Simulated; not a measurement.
# ZrO₂: density of states around the gap, and what it means for S

ZrO₂ (space group Fm3̄m, No. 225), a = 5.070 Å. Bands from Quantum ESPRESSO (LDA, 16 × 16 × 16 k-points) were interpolated to a fine mesh. The curves assume rigid bands and one relaxation time τ for all carriers.

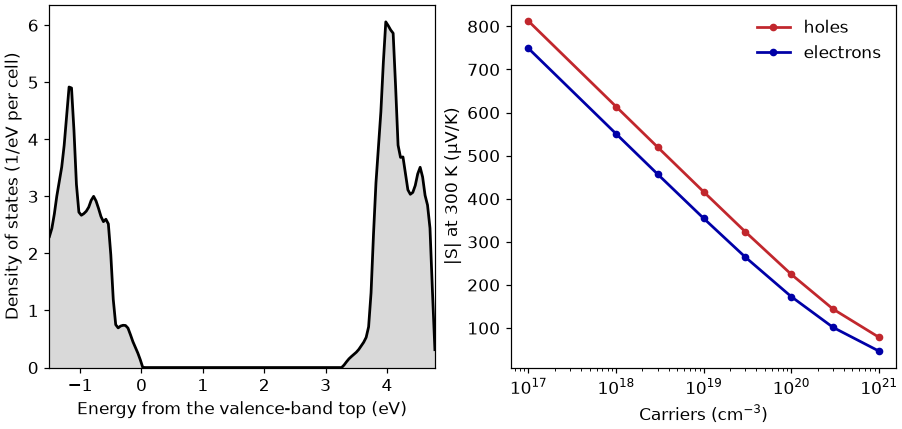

The computed gap is 3.29 eV; gaps from LDA are as a rule too small. Within 0.3 eV of the edges of the gap the cell has 0.14 states below and 0.062 above, both spins counted. Where an edge holds more states, the same number of carriers leaves the Fermi level further out of the band, so |S| is larger for holes: 225 against 173 µV/K for electrons at 10²⁰ cm⁻³. Spin–orbit coupling is left out; it would split the bands at the edges, which can change the curves for holes most. Pure ZrO₂ takes this form only at high temperature.

Measured cost of this study's runs, whether or not they are used above (Quantum ESPRESSO's pw.x, LDA, ZrO2, 3 atoms, cutoff 84 Ry), all on 8 MPI ranks of Intel Xeon 6975P-C (Granite Rapids), shared host:

| run | k-mesh | dense mesh | runs | wall time |
| --- | --- | --- | --- | --- |
| SCF | 8×8×8 | – | 1 | 3.2 s |
| states at fixed density | 16×16×16 | 16×16×16 | 1 | 5.5 s |
| bands at fixed density | – | – | 3 | 2.4 to 9 s each |

Each time is that of one step. Some steps read the files of earlier runs, which need not all be listed here.

[This study's Quantum ESPRESSO runs used version 7.5.]
